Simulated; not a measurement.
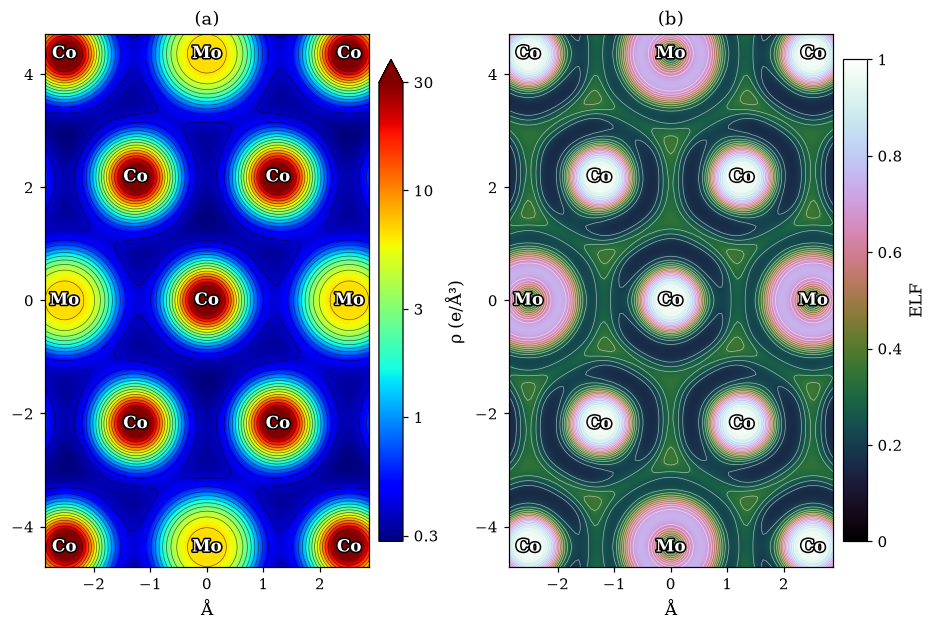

Figure. Co3Mo. (a) valence pseudo-density; (b) ELF on the (111) plane of the conventional cell.

Space group Pm-3m; a structure from a database of computed crystals, not necessarily the ambient phase; computed pressure about −5 GPa in this cell; the program warned that a starting moment wasn't kept; spin-polarised.

Theory: Kohn-Sham DFT of a periodic cell, PBEsol, built-in PAW.

In a PAW calculation such maps are meaningful between the atoms, not at the nuclei.

Q: Describe what can be read from this map.

A: Atoms in the plane: Mo and Co.
Co–Mo (2.52 Å): ρ at the midpoint is about 0.42 e/Å³; the ELF is about 0.25 at the midpoint: no localised pair shows between them.
Co–Co (2.52 Å): ρ is about 0.34 e/Å³ halfway; the ELF is about 0.30 at the midpoint.
Between the atoms the lowest density in this plane is 0.28 e/Å³.
The features right at Mo and Co lie inside the PAW spheres, where the map follows smoothed inner orbitals and isn't to be read closely.

Q: Metal or insulator at this level of theory?

A: It is metallic or semimetallic at this level of theory: no gap opens.

Run time: the PBEsol single point behind this (4 atoms in its input) took 74 s (wall time) on 2 threads of Arm Neoverse V2, with a peak memory of 0.68 GiB. Launch command: `dft run input.yaml --threads 2 --pin off --max-ram 5632MiB --backend cpu --events-out ev --progress --plain --runs-dir out`. The host was shared, and the program was a development build.
